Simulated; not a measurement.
# TiO₂: n-type power factor against doping

TiO₂, orthorhombic, space group Pbcn (No. 60), with a = 4.538 Å, b = 5.495 Å and c = 4.879 Å, at 300 K. The bands were computed in the unnamed code with PBEsol on 10 × 8 × 10 k-points. The Boltzmann equation is solved for rigid bands with a constant relaxation time τ.

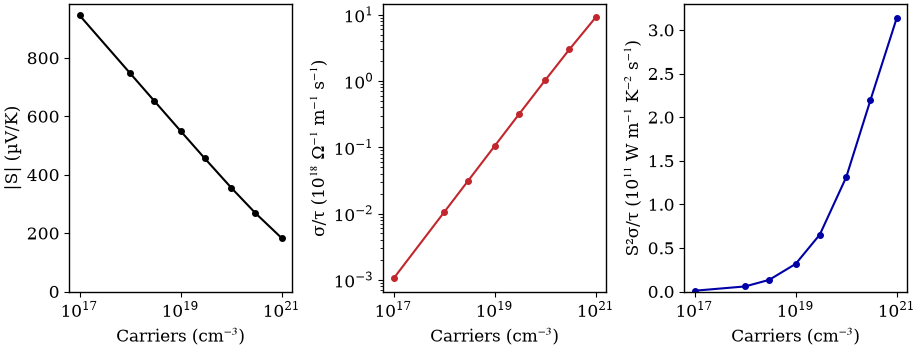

|S| falls with doping while the conductivity rises, so their combination S²σ has a best doping. Here S²σ/τ still rises at 10²¹ cm⁻³, the heaviest doping shown, where |S| is 183 µV/K. To turn this into a power factor one needs τ, which these bands don't give: with τ = 10 fs it would be 31 µW cm⁻¹ K⁻². Whether the crystal can be doped that far is another question. TiO₂ normally takes another structure (P4₂/mnm).

Measured cost of this study's runs, whether or not they are used above (unnamed code, PBEsol, TiO2, 12 atoms, k-mesh 4×4×4, cutoff 600 eV), all on 4 threads of Arm Neoverse V1, shared host:

| run | dense mesh | runs | wall time |
| --- | --- | --- | --- |
| SCF | – | 1 | 5.6 s |
| cell relaxation | – | 3 | 24 to 37 s each |
| SCF, dense-mesh levels and bands, from a saved state | 10×8×10 | 1 | 44 s |
| SCF and states at listed k-points, from a saved state | – | 3 | 14 to 49 s each |

Each time is that of one step. Some steps read the files of earlier runs, which need not all be listed here.
